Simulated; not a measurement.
# Zone-centre vibrations of ZrO₂

ZrO₂ in the tetragonal space group P4₂/nmc; a = 3.621 Å and c = 5.284 Å. The modes were computed with PBE by linear response (a plane-wave cutoff of 420 eV and 8 × 8 × 6 k-points), at the computed lattice constants. Each line is drawn with a width of 12 cm⁻¹, chosen for the plot; the lines are those of transverse modes, and the longitudinal ones of polar modes lie higher.

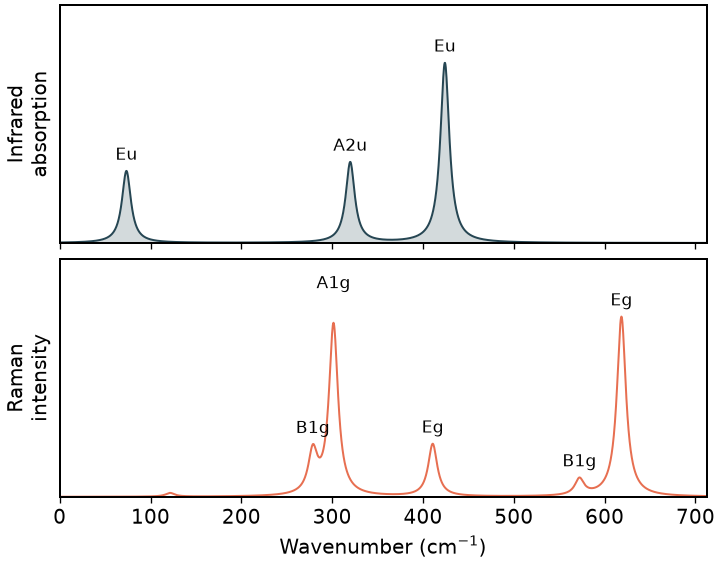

The primitive cell has six atoms, so there are 15 optical modes at the zone centre; they fall on ten frequencies. The strongest infrared line is the Eu one at 424.1 cm⁻¹. The strongest Raman line is the Eg one at 618.5 cm⁻¹. No mode appears in both spectra, as must be in a crystal with inversion symmetry. The mode at 614 cm⁻¹ has next to no strength in either spectrum.

| frequency (cm⁻¹) | modes | symmetry | infrared (strongest = 100) | Raman (strongest = 100) |
| --- | --- | --- | --- | --- |
| 73.5 | 2 | Eu | 40 | 0 |
| 121.5 | 2 | Eg | 0 | 2.0 |
| 278.8 | 1 | B1g | 0 | 23 |
| 301.5 | 1 | A1g | 0 | 95 |
| 319.9 | 1 | A2u | 45 | 0 |
| 410.7 | 2 | Eg | 0 | 29 |
| 424.1 | 2 | Eu | 100 | 0 |
| 572.2 | 1 | B1g | 0 | 9.0 |
| 613.5 | 1 | B2u | 0 | 0 |
| 618.5 | 2 | Eg | 0 | 100 |

Pure ZrO₂ takes this form only at high temperature.

Run time: 5.1 min on 4 threads of Arm Neoverse V1, shared host (DFPT phonons and Raman tensors, PBE, ZrO2, 6 atoms, k-mesh 8×8×6, cutoff 420 eV).
